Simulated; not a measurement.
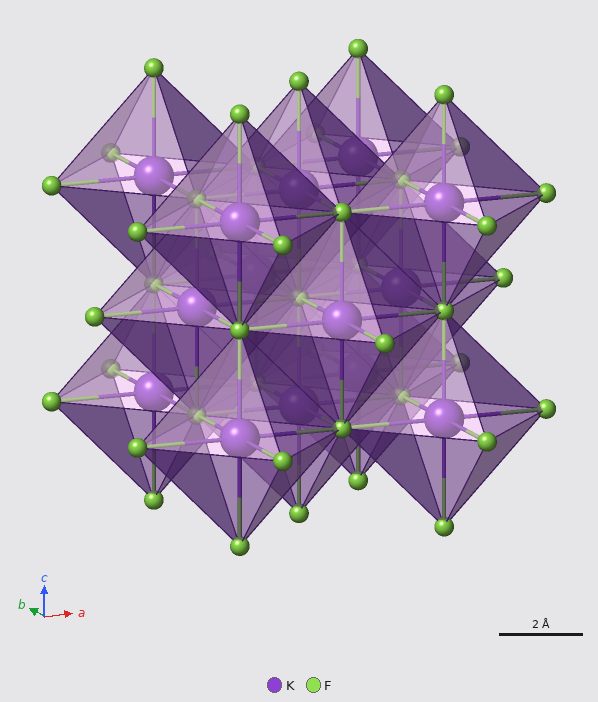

The starting structure (polyhedral view of the cell 4 times as large as that of the calculation, set on its symmetry axes, seen slightly off an axis; polyhedra are completed across the faces of the cell).

**Run report: KF, geometry relaxation**

System: KF (Fm-3m, 2 atoms in the cell).
Method: DFT, PBE, plane-wave PAW, default files, scalar-relativistic, frozen cores, no spin polarisation.

The structure derives from an entry of the Crystallography Open Database.

Input file
```yaml
crystal:
  lattice:
    - [0.0, 2.67185, 2.67185]
    - [2.67185, 0.0, 2.67185]
    - [2.67185, 2.67185, 0.0]
  atoms:
    - { symbol: K, position: [0.0, 0.0, 0.0] }
    - { symbol: F, position: [0.5, 0.5, 0.5] }
kpoints:
  mp_grid: { grid: [6, 6, 6] }
scf:
  occupations: { method: fermi_dirac, width: 0.02 }
hamiltonian:
  xc: pbe
  pseudopotentials: { kind: paw, frozen_core: stored }
output:
  forces: true
  stress: true
  populations: true
  efg: { quadrupole_moments_barn: { K: 0.0603 } }
relax:
  f_tol: 0.02
  max_steps: 60
```

Hardware: 1 thread of Intel Xeon (Sapphire Rapids), 64 GiB of memory available, shared host.

Launched with:
```bash
dft run input.yaml --threads 1 --pin off --max-ram 3072MiB --backend cpu --events-out ev --progress --plain --runs-dir out
```

Output
```
Warning: output.stress: scf.convergence.dr2_threshold = 1e-7 eV (the SCF's general default) is looser than the 2e-10 eV advised for a printed stress (1e-10 eV for each atom of the cell: 2). What an SCF threshold leaves in a stress goes as its square root, and in the free energy as the threshold itself, and one threshold admits the most on a small cell: of the crystals measured, under no hybrid functional and no lock of the moments, on runs that ended without the residual-converged pass, on stresses that held no estimate of that error, the worst erred by over 100 MPa in a component at 1e-7 eV an atom and by under 5 at 1e-10. Every solve of this run answers to scf.convergence.dr2_threshold, and the tensor of one is reported: a single SCF on the reported geometry and on this run's grids (its basis.xc_grid and basis.ecutrho_ratio typed), with scf.convergence.dr2_threshold at 2e-10 eV or tighter, prints it and tightens no other solve. Else set scf.convergence.dr2_threshold to 2e-10 eV or tighter. The threshold is an SCF's pass mark: one that does not reach it within its budget of iterations ends unconverged, or closes short of it on a stop that the run arms, and scf.convergence.dr2_threshold's page says what that costs each kind of run
Engine: dft, x86_64-unknown-linux-gnu
Pseudopotentials: kind: paw
Pseudopotential: K, paw, valence charge 9, recommended cutoff 420 eV (normal), K.paw
Pseudopotential: F, paw, valence charge 7, recommended cutoff 420 eV (normal), F.paw
Functional definition: PBE
  parameter kappa = 0.804
  parameter beta = 0.06672455060314922
  exchange = pbe_x(kappa = kappa, mu = beta*pi^2/3)
  correlation = pbe_c(beta = beta)
Crystal: 2 atoms, lattice volume = 38.148 Å³
Basis set: ecut = 420 eV, 725 PW (Γ), exchange–correlation on 54×54×54 points (8 copies of the dense FFT grid, shifted against one another)
Bands: 12, of which v1, the nominal top of the filled ones, is band 8 counted from 1 (7 counted from 0)
Symmetry: 48 space group operations
Space group: Fm-3m (ITA 225), of the structure as read, at distance tolerance 3.4e-5 Å
k-points: 16 of 216
Non-local potential: K, projectors of the file, l = 0: 3, l = 1: 2, l = 2: 2
Non-local potential: F, projectors of the file, l = 0: 2, l = 1: 2, l = 2: 1
PAW form: soft (Blöchl's): semilocal exchange-correlation on the pseudo side does not see the compensation charge
PAW one-centre angular grid: K, 110 points (default); XC on 64 Gauss nodes
PAW one-centre angular grid: F, 110 points (default); XC on 64 Gauss nodes
Initial density: superposition of atomic densities (neutral atoms: chi_scale 0, normalization atom), corrected by the library's trained network
Initial wavefunctions: pseudopotential atomic-orbital guess
Functional: x = pbe(κ = 0.804, μ = 0.2195149727645171), c = pbe(β = 0.06672455060314922)
SCF iter   1: F=—  HF=-2348.796118 eV  |F-HF|=—  |Δ(HF+E_count)|=         —  Δρ=6.44e-4  dr2=7.26e-5  ethr=1.77e-3  ⟨swp⟩=5.9  Hψ=1243  notcnv=0
preconditioner: auto → none  [insulator: Δε(μ)=6.179 eV  Ē_g=17.604 eV  σ=0.020 eV  W_gap=1.00  n_scr=14 (ndim 8)  ℏωp=22.5 eV  f_vac=0.122  D(μ)=0.00/eV (n_scr^D=0)  ε∞_Penn≈2.6]
SCF iter   2: F=—  HF=-2348.796082 eV  |F-HF|=—  |Δ(HF+E_count)|=   3.54e-5  Δρ=9.95e-4  dr2=2.88e-4  ethr=4.54e-7  ⟨swp⟩=2.3  Hψ=498  notcnv=0
SCF iter   3: F=—  HF=-2348.796035 eV  |F-HF|=—  |Δ(HF+E_count)|=   4.70e-5  Δρ=4.09e-4  dr2=5.47e-5  ethr=4.54e-7  ⟨swp⟩=2.0  Hψ=304  notcnv=0
SCF iter   4: F=—  HF=-2348.796061 eV  |F-HF|=—  |Δ(HF+E_count)|=   2.55e-5  Δρ=2.04e-4  dr2=1.07e-5  ethr=3.42e-7  ⟨swp⟩=2.0  Hψ=335  notcnv=0
SCF iter   5: F=—  HF=-2348.796062 eV  |F-HF|=—  |Δ(HF+E_count)|=   1.16e-6  Δρ=1.42e-4  dr2=5.62e-6  ethr=6.71e-8  ⟨swp⟩=1.0  Hψ=192  notcnv=0
SCF iter   6: F=—  HF=-2348.796061 eV  |F-HF|=—  |Δ(HF+E_count)|=   9.67e-7  Δρ=7.15e-5  dr2=1.49e-6  ethr=3.51e-8  ⟨swp⟩=1.0  Hψ=192  notcnv=0
SCF iter   7: F=-2348.796060 eV  HF=-2348.796060 eV  |F-HF|=2.94e-8  |Δ(HF+E_count)|=   3.55e-7  Δρ=1.08e-5  dr2=3.48e-8  ethr=6.25e-10  ⟨swp⟩=3.0  Hψ=705  notcnv=0
SCF 1 converged in 7 iterations: F = -2348.796060 eV  dr2 = 3.48e-8
  greatest PAW one-centre occupation: 0.988 electrons in one spin orbital (limit 2), on the K atom at site 0 (counted from 0), in its partial waves of l = 0
relax step   1: F+E_penalty+E_count = -2348.79606040 eV  Δ(F+E_penalty+E_count) = +0.000e0 eV  max|allowed force component| = 1.532e-29 eV/Å  Δτ_max = 0.0000 Å  (7 SCF iters, accepted)
NSCF: frozen V_eff on 16 k-points
the band table was solved once a step of the walk had ended and its energy, with any forces and stress, was formed, with the checks that follow a solve (1201 applications of the Hamiltonian). They found nothing against the state; the energy, forces and stress were not computed again (output.eigenvalues in the input reference)
SCF converged after 7 iterations
Free energy (F): -2348.796060 eV
Harris-Foulkes:  -2348.796060 eV  (|F-HF|=2.94e-8)
Internal energy: -2348.796060 eV  (E = F + TS)
E sigma→0 (E₀):  -2348.796060 eV
Fermi energy:    4.572520 eV
--- Per-component energies (eV) ---
  E_band       = -125.163382
  E_kinetic    = 462.340393
  E_local      = -1111.070719  (includes V_loc(G=0)·N_el)
  E_nonlocal   = 85.954198
  E_hartree    = 400.710060
  E_xc         = -216.471917
  E_vxc        = -269.093073  (∫ρ·V_xc dr)
  E_paw        = -982.198204  (= ΣΔE_a)
  E_vpaw       = -94.711531  (= ΣTr[D̂ρ^β])
  E_aug_tail   = 0.002067  (compensation charges beyond the density's cutoff)
  E_ewald      = -988.061939
  E_smearing   = -0.000000  (= −TS)
  E_closure    = 0.000000  (closes the sum)
  Σ components = -2348.796060   (vs F -2348.796060, Δ=0.00e0)
--- Forces (eV/Å), atoms counted from 1 ---
  atom   1  K     -0.00000000     0.00000000     0.00000000
  atom   2  F      0.00000000    -0.00000000    -0.00000000
  max |Σ_I F_I| component: 2.83e-29 eV/Å
--- Stress (GPa, compression-positive) ---
        1.380332       0.000000      -0.000000
       -0.000000       1.380332      -0.000000
        0.000000       0.000000       1.380332
  P = ⅓ Tr σ = 1.3803 GPa (13.803 kbar)
--- PAW observables at the nuclei: V_zz in 10²¹ V/m², potentials from the cell's mean, atoms counted from 1 ---
  atom   1  K  V_zz =    +0.000000   η = 0.0000   by run symmetry: forbidden   C_q = +0.0000 MHz
            electrostatic potential = -2064.224004 V   contact ρ = none
  atom   2  F  V_zz =    +0.000000   η = 0.0000   by run symmetry: forbidden
            electrostatic potential = -736.568462 V   contact ρ = none
--- Band table (eV; the first three rows and the last of 16) ---
  k-point 0: bands = ["-24.6618", "-17.1922", "-7.9124", "-7.9124", "-7.9124", "1.4613", "1.4613", "1.4613", "7.6430", "12.1368", "12.1368", "12.1368"]
  k-point 1: bands = ["-24.6385", "-17.2138", "-7.9820", "-7.9217", "-7.9217", "1.2296", "1.3715", "1.3715", "8.3847", "11.7593", "12.4903", "12.4903"]
  k-point 2: bands = ["-24.5911", "-17.2576", "-8.1191", "-7.9400", "-7.9400", "0.8412", "1.1979", "1.1979", "9.9348", "11.5483", "13.1931", "13.1931"]
  k-point 15: bands = ["-24.5444", "-17.2281", "-8.3842", "-8.2112", "-8.0310", "1.1429", "1.2689", "1.3429", "10.4143", "12.0808", "12.4002", "14.8955"]
--- Relaxed structure (1 steps of the walk, 1 accepted, 0 SCFs on fresh bases) ---
  F+E_penalty+E_count = -2348.79606040 eV   max|allowed force component| = 1.532e-29 eV/Å
  atoms:
    - { symbol: K, position: [0.0, 0.0, 0.0] }
    - { symbol: F, position: [0.5, 0.5, 0.5] }
--- Löwdin populations: 2 sites ---
  site symbol       q [e]
     0      K      8.1417
     1      F      7.7801
  spilling = 0.004885 (of n_electrons = 16.000000)
```

File populations.tsv
```
# site	symbol	l	j	q
# orbitals = lowdin
# n_electrons = 16.000000
# spilling = 0.004885
0	K	0_3S	-	1.971899
0	K	0_4S	-	0.192548
0	K	1_3P	-	5.977275
1	F	0_2S	-	1.937508
1	F	1_2P	-	5.842610
```

Results in brief

```csv
quantity,value
outcome,converged
space group (tolerance 0.01 Å),Fm-3m (225)
electrons treated,16
free energy,−2348.7961 eV
Fermi energy,4.573 eV
gap on the k-point mesh,6.18 eV
pressure,1.38 GPa
final volume,38.15 Å³
field gradient V_zz (10²¹ V/m²),zero at all sites
"largest force (length of the vector), held atoms and coordinates included",under 0.001 eV/Å
wall time,0.89 s
peak memory,0.33 GiB
```

Notes

The input already met the tolerances, so nothing moved. The program warns: the SCF threshold is looser than advised for the printed stress.

Remarks

The program warns: the SCF threshold is looser than advised for the printed stress.
